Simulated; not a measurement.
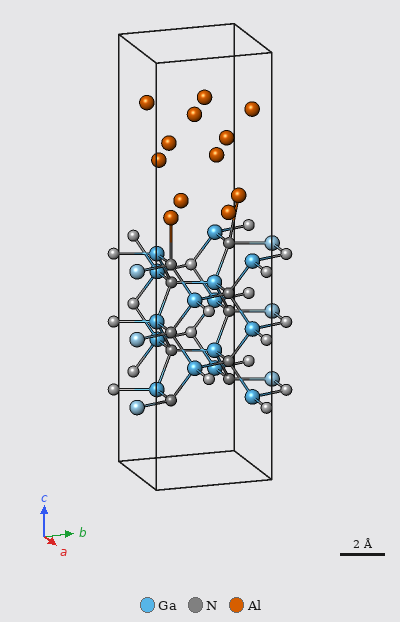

*The input geometry (ball-and-stick view of the cell of the calculation, with the vacuum cut short, seen slightly off an axis; neighbours outside the cell are drawn fainter).*

Geometry relaxation of Al6Ga5N5 (part 1 of 3)

Al6Ga5N5 (interface cell, 32 atoms in the cell), computed with DFT PBE, scalar-relativistic, plane waves, PAW, no spin polarisation.

The structure derives from an entry of the Crystallography Open Database. It belongs to a series of runs on one base structure; here: film shifted by (0, 0) in the plane.

**Input file**
```yaml
crystal:
  lattice:
    - [5.2430304069, 0.0, 0.0]
    - [0.0, 5.5744824025, 0.0]
    - [0.0, 0.0, 28.2331657248]
  atoms:
    - { symbol: Ga, position: [0.999131686, 0.8333333333, 0.2656450245] }
    - { symbol: Ga, position: [0.499131686, 0.1666666667, 0.2656450245] }
    - { symbol: "N", position: [0.375868314, 0.8333333333, 0.2656450245] }
    - { symbol: "N", position: [0.875868314, 0.1666666667, 0.2656450245] }
    - { symbol: Ga, position: [0.999131686, 0.3333333333, 0.322642333] }
    - { symbol: Ga, position: [0.499131686, 0.6666666667, 0.322642333] }
    - { symbol: "N", position: [0.375868314, 0.3333333333, 0.322642333] }
    - { symbol: "N", position: [0.875868314, 0.6666666667, 0.322642333] }
    - { symbol: Ga, position: [0.999131686, 0.8333333333, 0.3796396416] }
    - { symbol: Ga, position: [0.499131686, 0.1666666667, 0.3796396416] }
    - { symbol: "N", position: [0.375868314, 0.8333333333, 0.3796396416] }
    - { symbol: "N", position: [0.875868314, 0.1666666667, 0.3796396416] }
    - { symbol: Ga, position: [0.999131686, 0.3333333333, 0.4366369501] }
    - { symbol: Ga, position: [0.499131686, 0.6666666667, 0.4366369501] }
    - { symbol: "N", position: [0.375868314, 0.3333333333, 0.4366369501] }
    - { symbol: "N", position: [0.875868314, 0.6666666667, 0.4366369501] }
    - { symbol: Ga, position: [0.999131686, 0.8333333333, 0.4936342586] }
    - { symbol: Ga, position: [0.499131686, 0.1666666667, 0.4936342586] }
    - { symbol: "N", position: [0.375868314, 0.8333333333, 0.4936342586] }
    - { symbol: "N", position: [0.875868314, 0.1666666667, 0.4936342586] }
    - { symbol: Al, position: [0.875868314, 0.1666666667, 0.5722651859] }
    - { symbol: Al, position: [0.375868314, 0.4166666667, 0.5722651859] }
    - { symbol: Al, position: [0.875868314, 0.6666666667, 0.5722651859] }
    - { symbol: Al, position: [0.375868314, 0.9166666667, 0.5722651859] }
    - { symbol: Al, position: [0.5551810179, 0.1666666667, 0.6533100807] }
    - { symbol: Al, position: [0.0551810179, 0.4166666667, 0.6533100807] }
    - { symbol: Al, position: [0.5551810179, 0.6666666667, 0.6533100807] }
    - { symbol: Al, position: [0.0551810179, 0.9166666667, 0.6533100807] }
    - { symbol: Al, position: [0.2344937217, 0.1666666667, 0.7343549755] }
    - { symbol: Al, position: [0.7344937217, 0.4166666667, 0.7343549755] }
    - { symbol: Al, position: [0.2344937217, 0.6666666667, 0.7343549755] }
    - { symbol: Al, position: [0.7344937217, 0.9166666667, 0.7343549755] }
basis:
  ecutwfc: 420
kpoints:
  mp_grid: { grid: [7, 6, 1] }
hamiltonian:
  xc: pbe
scf:
  occupations: { method: gaussian, width: 0.1 }
output:
  forces: true
  eigenvalues: true
  populations: true
relax:
  adjacent_minimum: "off"
  f_tol: 0.03
  max_steps: 70
efield:
  axis: 3
  dipole_correction: true
  ramp_width: 0.04
```

Run on 4 threads of AMD EPYC (Zen 3), 32 GiB of memory available, shared host.

Launched with:
```bash
dft run input.yaml --threads 4 --pin off --max-ram 10240MiB --backend cpu --events-out ev --progress --plain --runs-dir out
```

**Log**
```
Engine: dft, x86_64-unknown-linux-gnu
Pseudopotentials: kind: paw
Pseudopotential: Ga, paw, valence charge 13, recommended cutoff 420 eV (normal), Ga.paw
Pseudopotential: N, paw, valence charge 5, recommended cutoff 420 eV (normal), N.paw
Pseudopotential: Al, paw, valence charge 3, recommended cutoff 420 eV (normal), Al.paw
Functional definition: PBE
  parameter kappa = 0.804
  parameter beta = 0.06672455060314922
  exchange = pbe_x(kappa = kappa, mu = beta*pi^2/3)
  correlation = pbe_c(beta = beta)
Crystal: 32 atoms, lattice volume = 825.176 Å³
Basis set: ecut = 420 eV, 16137 PW (Γ), exchange–correlation on 72×80×384 points (8 copies of the dense FFT grid, shifted against one another)
Bands: 140, of which v1, the nominal top of the filled ones, is band 108 counted from 1 (107 counted from 0)
Symmetry: 1 space group operations
Space group: P1 (ITA 1), of the structure as read, at distance tolerance 9.4e-5 Å
k-points: 22 of 42 (time reversal used)
Non-local potential: Ga, projectors of the file, l = 0: 2, l = 1: 2, l = 2: 3, l = 3: 1
Non-local potential: N, projectors of the file, l = 0: 2, l = 1: 2, l = 2: 1
Non-local potential: Al, projectors of the file, l = 0: 2, l = 1: 2, l = 2: 1
PAW form: soft (Blöchl's): semilocal exchange-correlation on the pseudo side does not see the compensation charge
PAW one-centre angular grid: Ga, 590 points (default); XC on 64 Gauss nodes
PAW one-centre angular grid: N, 110 points (default); XC on 64 Gauss nodes
PAW one-centre angular grid: Al, 110 points (default); XC on 64 Gauss nodes
Initial density: superposition of atomic densities (neutral atoms: chi_scale 0, normalization atom), corrected by the library's trained network
Initial wavefunctions: pseudopotential atomic-orbital guess
Functional: x = pbe(κ = 0.804, μ = 0.2195149727645171), c = pbe(β = 0.06672455060314922)
SCF iter   1: F=—  HF=-48121.152789 eV  |F-HF|=—  |Δ(HF+E_count)|=         —  Δρ=2.12e-3  dr2=1.82e-1  ethr=1.77e-3  p=0.068 e·Å  D=1.50e-2 V/Å  ΔV_dip=-0.42 eV  dr2_dipole=3.82e-2  V_vac-E_F(+/−)=3.94/4.36 eV  ⟨swp⟩=7.4  Hψ=13757  notcnv=0  defer=210
efield: sawtooth ramp at fractional position 0.9800 (placed from the atoms, in the widest stretch of the axis that holds none; the zero of the levels goes with the place), width 0.0400; the density the first Hamiltonian is built on has a dipole p = 0.068 e·Å; the dipole correction subtracts the counter field D = 1.50e-2 V/Å, which shifts the + side's vacuum level by -0.42 eV against the − side's; the planar-averaged density in the ramp window peaks in size at 3.0e-5 e/Å³
preconditioner: auto → LDOS  [metal: Δε(μ)=0.004 eV  Ē_g=13.160 eV  σ=0.100 eV  W_gap=0.02  n_scr=138 (ndim 8)  ℏωp=19.0 eV  f_vac=0.410  D(μ)=5.85/eV (n_scr^D=12)  β→1.0]
SCF iter   2: F=—  HF=-48121.175925 eV  |F-HF|=—  |Δ(HF+E_count)|=   2.31e-2  Δρ=2.80e-3  dr2=1.22e-1  ethr=8.41e-5  p=0.052 e·Å  D=1.14e-2 V/Å  ΔV_dip=-0.32 eV  dr2_dipole=1.61e-3  V_vac-E_F(+/−)=4.03/4.35 eV  ⟨swp⟩=2.0  Hψ=4743  notcnv=0  defer=388
SCF iter   3: F=—  HF=-48121.152162 eV  |F-HF|=—  |Δ(HF+E_count)|=   2.38e-2  Δρ=8.53e-4  dr2=8.35e-3  ethr=5.64e-5  p=0.055 e·Å  D=1.21e-2 V/Å  ΔV_dip=-0.34 eV  dr2_dipole=4.60e-4  V_vac-E_F(+/−)=4.02/4.36 eV  ⟨swp⟩=2.0  Hψ=4864  notcnv=0  defer=388
SCF iter   4: F=—  HF=-48121.151016 eV  |F-HF|=—  |Δ(HF+E_count)|=   1.15e-3  Δρ=3.29e-4  dr2=1.59e-3  ethr=3.86e-6  p=0.052 e·Å  D=1.13e-2 V/Å  ΔV_dip=-0.32 eV  dr2_dipole=6.59e-5  V_vac-E_F(+/−)=4.01/4.33 eV  ⟨swp⟩=2.0  Hψ=5444  notcnv=0  defer=308
SCF iter   5: F=—  HF=-48121.150905 eV  |F-HF|=—  |Δ(HF+E_count)|=   1.11e-4  Δρ=1.74e-4  dr2=4.10e-4  ethr=7.36e-7  p=0.052 e·Å  D=1.13e-2 V/Å  ΔV_dip=-0.32 eV  dr2_dipole=2.76e-5  V_vac-E_F(+/−)=4.01/4.33 eV  ⟨swp⟩=2.2  Hψ=4870  notcnv=0  defer=295
SCF iter   6: F=—  HF=-48121.150879 eV  |F-HF|=—  |Δ(HF+E_count)|=   2.58e-5  Δρ=5.22e-5  dr2=4.01e-5  ethr=1.90e-7  p=0.051 e·Å  D=1.11e-2 V/Å  ΔV_dip=-0.31 eV  dr2_dipole=2.89e-7  V_vac-E_F(+/−)=4.01/4.33 eV  ⟨swp⟩=2.7  Hψ=4002  notcnv=0  defer=295
SCF iter   7: F=-48121.150890 eV  HF=-48121.150886 eV  |F-HF|=3.88e-6  |Δ(HF+E_count)|=   7.03e-6  Δρ=2.34e-5  dr2=5.07e-6  ethr=1.04e-8  p=0.051 e·Å  D=1.12e-2 V/Å  ΔV_dip=-0.32 eV  dr2_dipole=1.25e-8  V_vac-E_F(+/−)=4.01/4.33 eV  ⟨swp⟩=22.4  Hψ=17855  notcnv=0
SCF 1 converged in 7 iterations: F = -48121.150890 eV  dr2 = 5.07e-6
  greatest PAW one-centre occupation: 0.996 electrons in one spin orbital (limit 2), on the Ga atom at site 1 (counted from 0), in its partial waves of l = 2
relax step   1: F+E_penalty+E_count = -48121.15089001 eV  Δ(F+E_penalty+E_count) = +0.000e0 eV  max|allowed force component| = 1.614e0 eV/Å  Δτ_max = 0.0000 Å  (7 SCF iters, dr2 threshold 2.25e-5 eV, accepted)
Initial density: handed on by an earlier stage of this run
Initial wavefunctions: those handed on with the density
iter 1 solved again at ethr=1.97e-4 eV; its pass at ethr=3.10e-3 eV (dr2=4.25e-1 eV) is discarded
SCF iter   1: F=—  HF=-48122.346751 eV  |F-HF|=—  |Δ(HF+E_count)|=         —  Δρ=8.15e-3  dr2=4.24e-1  ethr=1.97e-4  p=0.051 e·Å  D=1.12e-2 V/Å  ΔV_dip=-0.32 eV  dr2_dipole=4.79e-2  V_vac-E_F(+/−)=3.96/4.27 eV  ⟨swp⟩=1.0  Hψ=11992  notcnv=0  defer=511
efield: sawtooth ramp at fractional position 0.9800 (handed on by an earlier solve), width 0.0400; the density the first Hamiltonian is built on has a dipole p = 0.051 e·Å; the dipole correction subtracts the counter field D = 1.12e-2 V/Å, which shifts the + side's vacuum level by -0.32 eV against the − side's; the planar-averaged density in the ramp window peaks in size at 4.9e-6 e/Å³
preconditioner: auto → LDOS  [metal: Δε(μ)=0.008 eV  Ē_g=13.275 eV  σ=0.100 eV  W_gap=0.05  n_scr=138 (ndim 8)  ℏωp=19.0 eV  f_vac=0.413  D(μ)=5.20/eV (n_scr^D=8)  β→1.0]
SCF iter   2: F=—  HF=-48122.379542 eV  |F-HF|=—  |Δ(HF+E_count)|=   3.28e-2  Δρ=6.17e-3  dr2=5.20e-1  ethr=1.96e-4  p=0.062 e·Å  D=1.36e-2 V/Å  ΔV_dip=-0.38 eV  dr2_dipole=8.71e-3  V_vac-E_F(+/−)=4.01/4.39 eV  ⟨swp⟩=3.0  Hψ=5232  notcnv=0  defer=511
SCF iter   3: F=—  HF=-48122.287925 eV  |F-HF|=—  |Δ(HF+E_count)|=   9.16e-2  Δρ=3.55e-3  dr2=1.63e-1  ethr=1.96e-4  p=0.050 e·Å  D=1.10e-2 V/Å  ΔV_dip=-0.31 eV  dr2_dipole=2.31e-3  V_vac-E_F(+/−)=3.99/4.30 eV  ⟨swp⟩=2.5  Hψ=5920  notcnv=0  defer=513
SCF iter   4: F=—  HF=-48122.258907 eV  |F-HF|=—  |Δ(HF+E_count)|=   2.90e-2  Δρ=6.86e-4  dr2=5.74e-3  ethr=7.53e-5  p=0.067 e·Å  D=1.48e-2 V/Å  ΔV_dip=-0.42 eV  dr2_dipole=1.38e-4  V_vac-E_F(+/−)=3.98/4.40 eV  ⟨swp⟩=2.0  Hψ=4883  notcnv=0  defer=513
SCF iter   5: F=—  HF=-48122.257819 eV  |F-HF|=—  |Δ(HF+E_count)|=   1.09e-3  Δρ=2.76e-4  dr2=7.83e-4  ethr=2.66e-6  p=0.059 e·Å  D=1.30e-2 V/Å  ΔV_dip=-0.37 eV  dr2_dipole=1.27e-5  V_vac-E_F(+/−)=3.98/4.35 eV  ⟨swp⟩=2.9  Hψ=5162  notcnv=0  defer=513
SCF iter   6: F=—  HF=-48122.257836 eV  |F-HF|=—  |Δ(HF+E_count)|=   1.77e-5  Δρ=1.24e-4  dr2=1.54e-4  ethr=3.62e-7  p=0.060 e·Å  D=1.31e-2 V/Å  ΔV_dip=-0.37 eV  dr2_dipole=4.85e-6  V_vac-E_F(+/−)=3.98/4.36 eV  ⟨swp⟩=2.5  Hψ=4944  notcnv=0  defer=513
SCF iter   7: F=-48122.257834 eV  HF=-48122.257843 eV  |F-HF|=8.45e-6  |Δ(HF+E_count)|=   6.12e-6  Δρ=4.39e-5  dr2=2.17e-5  ethr=4.63e-8  p=0.060 e·Å  D=1.31e-2 V/Å  ΔV_dip=-0.37 eV  dr2_dipole=7.04e-7  V_vac-E_F(+/−)=3.98/4.36 eV  ⟨swp⟩=16.6  Hψ=19986  notcnv=0
SCF 2 converged in 7 iterations: F = -48122.257834 eV  dr2 = 2.17e-5
relax step   2: F+E_penalty+E_count = -48122.25783413 eV  Δ(F+E_penalty+E_count) = -1.107e0 eV  max|allowed force component| = 1.097e0 eV/Å  Δτ_max = 0.1934 Å  (7 SCF iters, dr2 threshold 1.00e-4 eV, accepted)
[... from here on the SCF iterations and repeated set-up lines of each step are left out, up to the last step ...]
SCF 3 converged in 7 iterations: F = -48122.713769 eV  dr2 = 2.34e-5
relax step   3: F+E_penalty+E_count = -48122.71376902 eV  Δ(F+E_penalty+E_count) = -4.559e-1 eV  max|allowed force component| = 5.921e-1 eV/Å  Δτ_max = 0.1949 Å  (7 SCF iters, dr2 threshold 7.52e-5 eV, accepted)
SCF 4 converged in 6 iterations: F = -48122.818502 eV  dr2 = 3.44e-5
relax step   4: F+E_penalty+E_count = -48122.81850188 eV  Δ(F+E_penalty+E_count) = -1.047e-1 eV  max|allowed force component| = 1.437e-1 eV/Å  Δτ_max = 0.2000 Å  (6 SCF iters, dr2 threshold 1.00e-4 eV, accepted)
SCF 5 converged in 9 iterations: F = -48122.839213 eV  dr2 = 4.76e-7
relax step   5: F+E_penalty+E_count = -48122.83921253 eV  Δ(F+E_penalty+E_count) = -2.071e-2 eV  max|allowed force component| = 1.064e-1 eV/Å  Δτ_max = 0.2000 Å  (9 SCF iters, dr2 threshold 1.29e-6 eV, accepted)
SCF 6 converged in 9 iterations: F = -48122.860457 eV  dr2 = 5.72e-8
relax step   6: F+E_penalty+E_count = -48122.86045720 eV  Δ(F+E_penalty+E_count) = -2.124e-2 eV  max|allowed force component| = 5.268e-2 eV/Å  Δτ_max = 0.1225 Å  (9 SCF iters, accepted)
SCF 7 converged in 9 iterations: F = -48122.870165 eV  dr2 = 7.83e-8
relax step   7: F+E_penalty+E_count = -48122.87016479 eV  Δ(F+E_penalty+E_count) = -9.708e-3 eV  max|allowed force component| = 4.398e-2 eV/Å  Δτ_max = 0.1391 Å  (9 SCF iters, accepted)
SCF 8 converged in 11 iterations: F = -48122.874897 eV  dr2 = 5.17e-9
relax step   8: F+E_penalty+E_count = -48122.87489731 eV  Δ(F+E_penalty+E_count) = -4.733e-3 eV  max|allowed force component| = 4.391e-2 eV/Å  Δτ_max = 0.1954 Å  (11 SCF iters, accepted)
SCF 9 converged in 7 iterations: F = -48122.877679 eV  dr2 = 5.63e-7
relax step   9: F+E_penalty+E_count = -48122.87767937 eV  Δ(F+E_penalty+E_count) = -2.782e-3 eV  max|allowed force component| = 2.070e-2 eV/Å  Δτ_max = 0.0776 Å  (7 SCF iters, dr2 threshold 1.34e-6 eV, accepted)
iter 1 solved again at ethr=2.74e-10 eV; its pass at ethr=3.10e-3 eV (dr2=5.92e-7 eV) is discarded
SCF iter   1: F=—  HF=-48122.877453 eV  |F-HF|=—  |Δ(HF+E_count)|=         —  Δρ=7.27e-6  dr2=5.97e-7  ethr=2.74e-10  p=0.045 e·Å  D=9.87e-3 V/Å  ΔV_dip=-0.28 eV  dr2_dipole=8.80e-8  V_vac-E_F(+/−)=3.98/4.26 eV  ⟨swp⟩=1.1  Hψ=7262  notcnv=0
efield: sawtooth ramp at fractional position 0.9800 (handed on by an earlier solve), width 0.0400; the density the first Hamiltonian is built on has a dipole p = 0.045 e·Å; the dipole correction subtracts the counter field D = 9.87e-3 V/Å, which shifts the + side's vacuum level by -0.28 eV against the − side's; the planar-averaged density in the ramp window peaks in size at 1.3e-6 e/Å³
preconditioner: auto → LDOS  [metal: Δε(μ)=0.051 eV  Ē_g=13.472 eV  σ=0.100 eV  W_gap=0.28  n_scr=138 (ndim 8)  ℏωp=19.0 eV  f_vac=0.413  D(μ)=6.68/eV (n_scr^D=18)  β→1.0]
SCF iter   2: F=—  HF=-48122.877680 eV  |F-HF|=—  |Δ(HF+E_count)|=   2.27e-4  Δρ=1.09e-5  dr2=1.24e-6  ethr=2.74e-10  p=0.045 e·Å  D=9.90e-3 V/Å  ΔV_dip=-0.28 eV  dr2_dipole=8.76e-9  V_vac-E_F(+/−)=3.98/4.26 eV  ⟨swp⟩=3.0  Hψ=5550  notcnv=0
SCF iter   3: F=—  HF=-48122.877680 eV  |F-HF|=—  |Δ(HF+E_count)|=   2.82e-7  Δρ=4.20e-6  dr2=1.74e-7  ethr=2.74e-10  p=0.045 e·Å  D=9.88e-3 V/Å  ΔV_dip=-0.28 eV  dr2_dipole=1.48e-9  V_vac-E_F(+/−)=3.98/4.26 eV  ⟨swp⟩=2.5  Hψ=4889  notcnv=0
SCF iter   4: F=-48122.877680 eV  HF=-48122.877680 eV  |F-HF|=4.35e-8  |Δ(HF+E_count)|=   1.42e-8  Δρ=2.00e-6  dr2=4.94e-8  ethr=4.63e-11  p=0.045 e·Å  D=9.88e-3 V/Å  ΔV_dip=-0.28 eV  dr2_dipole=2.20e-9  V_vac-E_F(+/−)=3.98/4.26 eV  ⟨swp⟩=9.4  Hψ=12723  notcnv=0
SCF 10 converged in 4 iterations: F = -48122.877680 eV  dr2 = 4.94e-8
relax step  10: F+E_penalty+E_count = -48122.87767974 eV  Δ(F+E_penalty+E_count) = -3.716e-7 eV  max|allowed force component| = 2.069e-2 eV/Å  Δτ_max = 0.0000 Å  (4 SCF iters, accepted)
```

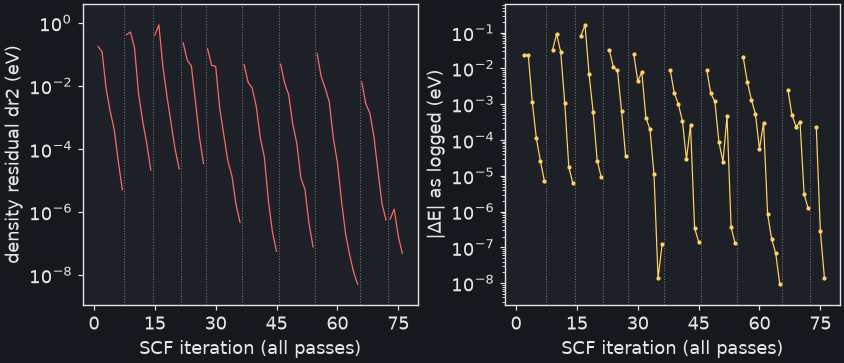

*Convergence of the self-consistent field: density residual dr2 and size of the energy change against the SCF iteration. The dotted lines part the SCF passes of the relaxation: geometry steps, rejected trials and re-solves on a re-selected basis.*

The 10 passes take 4 to 11 iterations each, 76 in all.

Timing: the PBE relaxation behind this (32 atoms in its input) took 19 min of wall time on 4 threads of AMD EPYC 7R43 (Zen 3). The machine was shared with other jobs. The program was a development build.
